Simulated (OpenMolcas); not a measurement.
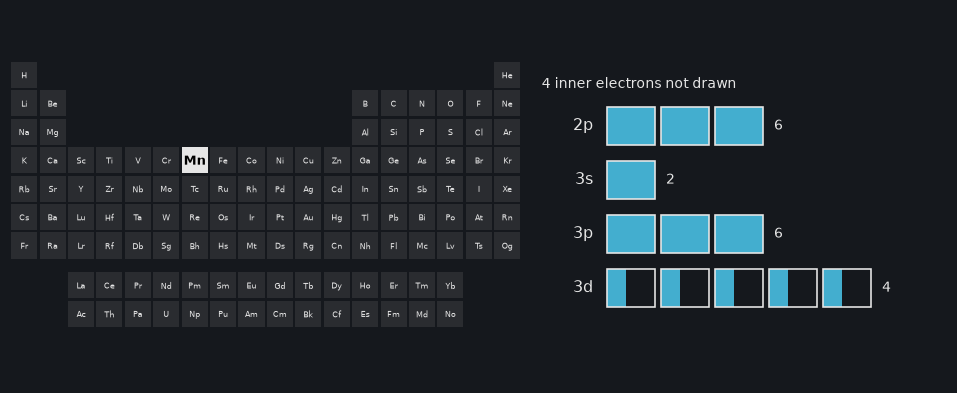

Left, the place of manganese in the periodic table; right, the outer shells of the leading configuration of the lowest level: a box for each of the 2l + 1 orbitals, shaded by the share of the shell that is filled, with the electron count at the right.

**Mn³⁺: multiconfigurational calculation (part 1 of 2)**

System: Mn³⁺, among 4 point charges of −1.25 e at 2.04 Å, tetrahedron (Td), whose field is part of the energies.
Method: state-averaged CASSCF, active space 4 electrons in the shell 3d, basis ANO-RCC-VDZP, DKH2 scalar Hamiltonian, spin-orbit coupling by RASSI with atomic mean-field integrals (OpenMolcas).

The input:
```
&GATEWAY
Coord
1

Mn 0.0 0.0 0.0
Basis=ANO-RCC-VDZP
Group=NoSym
NoMove
AngMom=0.0 0.0 0.0
AMFI
XField
4 Angstrom 0
1.177795 1.177795 1.177795 -1.250000
1.177795 -1.177795 -1.177795 -1.250000
-1.177795 1.177795 -1.177795 -1.250000
-1.177795 -1.177795 1.177795 -1.250000
&SEWARD
&RASSCF
FileOrb=start.orb
Symmetry=1
Spin=5
nActEl=4 0 0
Inactive=9
Ras2=5
CIRoot=5 5 1
SDav=5
CIMx=300
Iter=120 100
PrWF=0.3
OrbListing=Nothing
MaxOrb=0
>>> COPY $Project.JobIph JOB001
&RASSCF
FileOrb=start.orb
Symmetry=1
Spin=3
nActEl=4 0 0
Inactive=9
Ras2=5
CIRoot=45 45 1
SDav=45
CIMx=300
Iter=120 100
PrWF=0.3
OrbListing=Nothing
MaxOrb=0
>>> COPY $Project.JobIph JOB002
&RASSCF
FileOrb=start.orb
Symmetry=1
Spin=1
nActEl=4 0 0
Inactive=9
Ras2=5
CIRoot=50 50 1
SDav=50
CIMx=300
Iter=120 100
PrWF=0.3
OrbListing=Nothing
MaxOrb=0
>>> COPY $Project.JobIph JOB003
&RASSI
NrOfJobIphs=3 5 45 50
1 2 3 4 5
1 2 3 4 5 6 7 8 9 10 11 12 13 14 15 16 17 18 19 20 21 22 23 24 25 26 27
28 29 30 31 32 33 34 35 36 37 38 39 40 41 42 43 44 45
1 2 3 4 5 6 7 8 9 10 11 12 13 14 15 16 17 18 19 20 21 22 23 24 25 26 27
28 29 30 31 32 33 34 35 36 37 38 39 40 41 42 43 44 45 46 47 48 49 50
IphNames
JOB001
JOB002
JOB003
EJob
SpinOrbit
DIPRint=1.0
SOCoupling=1000.0
Subsets=2
Property=9
'ANGMOM' 1 'ANGMOM' 2 'ANGMOM' 3 'MLTPL  1' 1 'MLTPL  1' 2 'MLTPL  1' 3
'AMFI' 1 'AMFI' 2 'AMFI' 3
SOProperty=3
'ANGMOM' 1 'ANGMOM' 2 'ANGMOM' 3
```

The file start.orb holds starting orbitals from an earlier step. A driver script formed the levels outside the program, from RASSI's spin-orbit matrix and the active-space energies, averaged over the components of each term or state.

Hardware: 1 thread of Intel Xeon (Granite Rapids), 96 GiB of memory available, shared host.

Run as:
```bash
OMP_NUM_THREADS=1 MOLCAS_MEM=1689 MOLCAS_PROJECT=a pymolcas a.inp > a.log  # once for each step of the input, in one work folder
```

Log (extracts):
```
--- SEWARD ---
Basis set label: MN.ANO-RCC...5S4P2D1F.

      Electronic valence basis set:
      ------------------
      Associated Effective Charge  25.000000 au
      Associated Actual Charge     25.000000 au
      Nuclear Model: Point charge

      Shell  nPrim  nBasis  Cartesian Spherical Contaminant
         s      21       5        X
         p      15       4        X
         d      10       2                 X
         f       6       1                 X
                  Relativistic Douglas-Kroll-Hess integrals:
                    - DKH order of Hamiltonian: 2
                    - DKH order of Properties : 0
                  Atomic mean-field integrals
--- RASSCF ---
Wave function specifications:
      -----------------------------

      Number of closed shell electrons          18
      Number of electrons in active shells       4
      Max number of holes in RAS1 space          0
      Max nr of electrons in RAS3 space          0
      Number of inactive orbitals                9
      Number of active orbitals                  5
      Number of secondary orbitals              20
      Spin quantum number                      2.0
      State symmetry                             1
Orbital specifications:
      -----------------------

      Symmetry species                           1
                                                 a
      Frozen orbitals                            0
      Inactive orbitals                          9
      Active orbitals                            5
      RAS1 orbitals                              0
      RAS2 orbitals                              5
      RAS3 orbitals                              0
      Secondary orbitals                        20
      Deleted orbitals                           0
      Number of basis functions                 34
      Number of CSFs                             5
      Number of root(s) required                 5
      Iter CI   SX   CI       RASSCF       Energy    max ROT     max BLB   max BLB  Level Ln srch  Step   QN
          iter iter root      energy       change     param      element    value   shift minimum  type update
 Nr of preliminary CI iterations:   1
      Total energies have been shifted. Add                -1000.00 au
        1   1    6    0  -159.11297015    0.00E+00  -1.74E-01*   7  20 1 -3.32E-01*  0.00   0.00    SX    NO
        2   1    7    0  -159.26826773   -1.55E-01*  6.09E-02    8  21 1  2.30E-01*  0.18   0.00    SX    NO
        3   1    6    0  -159.28957741   -2.13E-02* -3.53E-02    9  22 1 -7.94E-02*  0.04   0.00    SX    NO
        4   1    6    0  -159.29348460   -3.91E-03* -1.91E-02    8  21 1  4.79E-02*  0.11   0.00    SX    NO
        5   1    6    0  -159.29479409   -1.31E-03*  6.54E-03    7  20 1 -2.54E-02*  0.07   0.65    QN   YES
        6   1    5    0  -159.29531862   -5.25E-04*  1.19E-04    8  21 1 -5.19E-04*  0.09   1.02    QN   YES
        7   1    4    0  -159.29531881   -1.93E-07*  1.84E-05    8  13 1  2.38E-05   0.09   1.00    QN   YES
        8   1    3    0  -159.29531881   -1.36E-09   4.09E-06    7  11 1  7.10E-06   0.09   0.98    QN   YES
      Convergence after  8 iterations
        9   1    3    0  -159.29531881   -1.20E-10   4.09E-06    9  10 1  1.17E-06   0.09   0.98    QN   YES
      Natural orbitals and occupation numbers for root  1
      sym 1:   0.000000   1.000000   1.000000   1.000000   1.000000
      Natural orbitals and occupation numbers for root  2
      sym 1:   1.000000   1.000000   1.000000  -0.000000   1.000000
      Natural orbitals and occupation numbers for root  3
      sym 1:   1.000000   0.000000   1.000000   1.000000   1.000000
::    RASSCF root number  1 Total energy:  -1159.29686157
::    RASSCF root number  2 Total energy:  -1159.29686157
::    RASSCF root number  3 Total energy:  -1159.29686157
::    RASSCF root number  4 Total energy:  -1159.29300467
::    RASSCF root number  5 Total energy:  -1159.29300467
--- RASSCF ---
Wave function specifications:
      -----------------------------

      Number of closed shell electrons          18
      Number of electrons in active shells       4
      Max number of holes in RAS1 space          0
      Max nr of electrons in RAS3 space          0
      Number of inactive orbitals                9
      Number of active orbitals                  5
      Number of secondary orbitals              20
      Spin quantum number                      1.0
      State symmetry                             1
Orbital specifications:
      -----------------------

      Symmetry species                           1
                                                 a
      Frozen orbitals                            0
      Inactive orbitals                          9
      Active orbitals                            5
      RAS1 orbitals                              0
      RAS2 orbitals                              5
      RAS3 orbitals                              0
      Secondary orbitals                        20
      Deleted orbitals                           0
      Number of basis functions                 34
      Number of CSFs                            45
      Number of root(s) required                45
      Iter CI   SX   CI       RASSCF       Energy    max ROT     max BLB   max BLB  Level Ln srch  Step   QN
          iter iter root      energy       change     param      element    value   shift minimum  type update
 Nr of preliminary CI iterations:   1
      Total energies have been shifted. Add                -1000.00 au
        1   1    5    0  -159.13118633    0.00E+00  -1.72E-02   14  27 1 -1.80E-02*  0.08   0.00    SX    NO
        2   1    6    0  -159.13221143   -1.03E-03* -5.86E-03    9  22 1 -1.98E-02*  0.06   0.00    SX    NO
        3   1    5    0  -159.13236560   -1.54E-04* -3.87E-03    9  22 1  8.39E-03*  0.07   0.00    SX    NO
        4   1    5    0  -159.13241225   -4.67E-05* -2.09E-03    9  22 1 -5.12E-03*  0.07   0.00    SX    NO
        5   1    5    0  -159.13242676   -1.45E-05* -7.62E-04    9  22 1  2.83E-03*  0.07   0.64    QN   YES
        6   1    4    0  -159.13243358   -6.82E-06*  5.21E-06   14  27 1 -7.64E-06   0.07   1.00    QN   YES
        7   1    2    0  -159.13243358   -2.08E-10  -2.52E-07    9  22 1 -9.88E-07   0.07   1.04    QN   YES
      Convergence after  7 iterations
        8   1    2    0  -159.13243358   -1.14E-12  -2.52E-07    9  22 1 -1.44E-07   0.07   1.04    QN   YES
      Natural orbitals and occupation numbers for root  1
      sym 1:   0.484813   0.529669   1.092294   0.613707   1.279517
      Natural orbitals and occupation numbers for root  2
      sym 1:   0.647742   0.488987   1.368790   0.496231   0.998251
      Natural orbitals and occupation numbers for root  3
      sym 1:   0.485097   0.612836   1.093563   0.530207   1.278297
::    RASSCF root number  1 Total energy:  -1159.19157304
::    RASSCF root number  2 Total energy:  -1159.19157304
::    RASSCF root number  3 Total energy:  -1159.19157304
::    RASSCF root number  4 Total energy:  -1159.19026118
::    RASSCF root number  5 Total energy:  -1159.19026118
::    RASSCF root number  6 Total energy:  -1159.19026118
::    RASSCF root number  7 Total energy:  -1159.18756442
::    RASSCF root number  8 Total energy:  -1159.18756442
::    RASSCF root number  9 Total energy:  -1159.18756442
::    RASSCF root number 10 Total energy:  -1159.18732180
::    RASSCF root number 11 Total energy:  -1159.18732180
::    RASSCF root number 12 Total energy:  -1159.17737010
::    RASSCF root number 13 Total energy:  -1159.17737010
::    RASSCF root number 14 Total energy:  -1159.17737010
::    RASSCF root number 15 Total energy:  -1159.17294494
::    RASSCF root number 16 Total energy:  -1159.17294494
::    RASSCF root number 17 Total energy:  -1159.17294494
::    RASSCF root number 18 Total energy:  -1159.17252772
::    RASSCF root number 19 Total energy:  -1159.17252772
::    RASSCF root number 20 Total energy:  -1159.17252772
::    RASSCF root number 21 Total energy:  -1159.17130467
::    RASSCF root number 22 Total energy:  -1159.16322490
::    RASSCF root number 23 Total energy:  -1159.16322490
::    RASSCF root number 24 Total energy:  -1159.16322490
::    RASSCF root number 25 Total energy:  -1159.16074065
::    RASSCF root number 26 Total energy:  -1159.16074065
::    RASSCF root number 27 Total energy:  -1159.15926168
::    RASSCF root number 28 Total energy:  -1159.15926168
::    RASSCF root number 29 Total energy:  -1159.15926168
::    RASSCF root number 30 Total energy:  -1159.15843780
--- RASSCF ---
Wave function specifications:
      -----------------------------

      Number of closed shell electrons          18
      Number of electrons in active shells       4
      Max number of holes in RAS1 space          0
      Max nr of electrons in RAS3 space          0
      Number of inactive orbitals                9
      Number of active orbitals                  5
      Number of secondary orbitals              20
      Spin quantum number                      0.0
      State symmetry                             1
Orbital specifications:
      -----------------------

      Symmetry species                           1
                                                 a
      Frozen orbitals                            0
      Inactive orbitals                          9
      Active orbitals                            5
      RAS1 orbitals                              0
      RAS2 orbitals                              5
      RAS3 orbitals                              0
      Secondary orbitals                        20
      Deleted orbitals                           0
      Number of basis functions                 34
      Number of CSFs                            50
      Number of root(s) required                50
      Iter CI   SX   CI       RASSCF       Energy    max ROT     max BLB   max BLB  Level Ln srch  Step   QN
          iter iter root      energy       change     param      element    value   shift minimum  type update
 Nr of preliminary CI iterations:   1
      Total energies have been shifted. Add                -1000.00 au
        1   1    5    0  -159.05161703    0.00E+00   8.43E-03   12  25 1 -8.83E-03*  0.07   0.00    SX    NO
        2   1    5    0  -159.05187267   -2.56E-04* -2.98E-03    9  22 1 -9.93E-03*  0.06   0.00    SX    NO
        3   1    5    0  -159.05191306   -4.04E-05* -1.98E-03    9  22 1  4.33E-03*  0.06   0.00    SX    NO
        4   1    5    0  -159.05192555   -1.25E-05* -1.09E-03    9  22 1 -2.66E-03*  0.06   0.00    SX    NO
        5   1    5    0  -159.05192957   -4.03E-06*  4.00E-04    9  22 1  1.50E-03*  0.06   0.64    QN   YES
        6   1    3    0  -159.05193154   -1.97E-06* -1.72E-06   12  25 1 -2.42E-06   0.06   1.00    QN   YES
        7   1    2    0  -159.05193154   -2.46E-11  -1.08E-07    9  22 1 -4.51E-07   0.06   1.06    QN   YES
      Convergence after  7 iterations
        8   1    2    0  -159.05193154   -4.32E-12  -1.08E-07    9  22 1 -4.45E-08   0.06   1.06    QN   YES
      Natural orbitals and occupation numbers for root  1
      sym 1:   0.252676   0.252676   1.620987   0.252676   1.620987
      Natural orbitals and occupation numbers for root  2
      sym 1:   0.194522   0.899626   1.549671   0.280991   1.075190
      Natural orbitals and occupation numbers for root  3
      sym 1:   0.168279   0.878482   1.092302   0.327653   1.533283
::    RASSCF root number  1 Total energy:  -1159.14126715
::    RASSCF root number  2 Total energy:  -1159.13946200
::    RASSCF root number  3 Total energy:  -1159.13946200
::    RASSCF root number  4 Total energy:  -1159.13946200
::    RASSCF root number  5 Total energy:  -1159.13770996
::    RASSCF root number  6 Total energy:  -1159.13770996
::    RASSCF root number  7 Total energy:  -1159.13770996
::    RASSCF root number  8 Total energy:  -1159.13433853
::    RASSCF root number  9 Total energy:  -1159.13391333
::    RASSCF root number 10 Total energy:  -1159.13391333
::    RASSCF root number 11 Total energy:  -1159.13372542
::    RASSCF root number 12 Total energy:  -1159.13372542
::    RASSCF root number 13 Total energy:  -1159.13372542
::    RASSCF root number 14 Total energy:  -1159.12966238
::    RASSCF root number 15 Total energy:  -1159.12831588
::    RASSCF root number 16 Total energy:  -1159.12831588
::    RASSCF root number 17 Total energy:  -1159.12831588
::    RASSCF root number 18 Total energy:  -1159.12727998
::    RASSCF root number 19 Total energy:  -1159.12727998
::    RASSCF root number 20 Total energy:  -1159.12362118
::    RASSCF root number 21 Total energy:  -1159.12362118
::    RASSCF root number 22 Total energy:  -1159.12362118
::    RASSCF root number 23 Total energy:  -1159.09937674
::    RASSCF root number 24 Total energy:  -1159.08799864
::    RASSCF root number 25 Total energy:  -1159.08799864
::    RASSCF root number 26 Total energy:  -1159.08799864
::    RASSCF root number 27 Total energy:  -1159.08319742
::    RASSCF root number 28 Total energy:  -1159.08319742
::    RASSCF root number 29 Total energy:  -1159.05401359
::    RASSCF root number 30 Total energy:  -1159.05321905
```

(Continued in part 2.) Outcome of the run: converged.

The OpenMolcas run behind this took 19 s of wall time on one thread of Intel Xeon 6975P-C (Granite Rapids). The machine was shared with other jobs, which can slow a run.
